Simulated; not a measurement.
# Atoms in WCl₄

WCl₄, monoclinic, space group C2/m (No. 12), with a = 11.405 Å, b = 6.357 Å, c = 7.950 Å and β = 131.6°. This is the relaxed structure, by PBEsol with D3(BJ) dispersion.

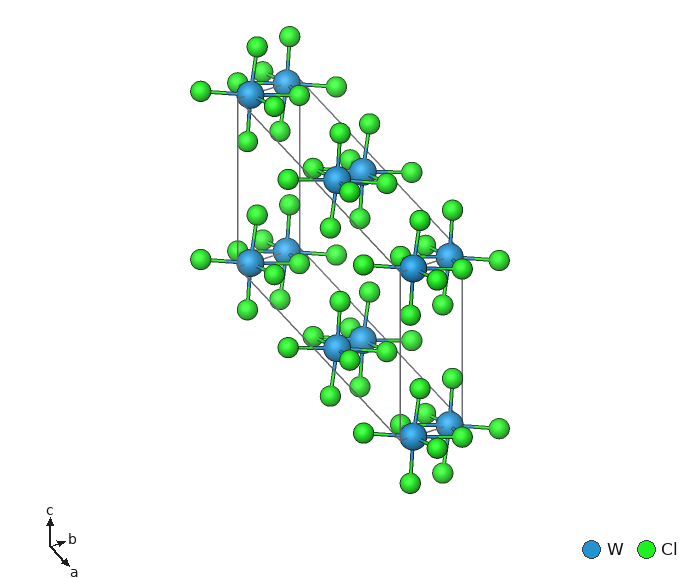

The frame is the conventional cell. Atoms beyond the cell are drawn where they complete the neighbours of those inside.

Each W has six Cl neighbours, four at 2.28–2.34 Å and two at 2.47 Å. The bonds drawn link the atoms into chains.

The conventional cell holds 4 formula units in 431.1 Å³, which makes a density of 5.02 g/cm³. The structure is taken as given: this run doesn't tell whether it is the form that the compound takes at room conditions.

Run time: 2 min on 4 threads of Arm Neoverse V1, shared host (cell relaxation, PBEsol+D3(BJ), WCl4, 10 atoms, k-mesh 6×6×6, cutoff 420 eV).
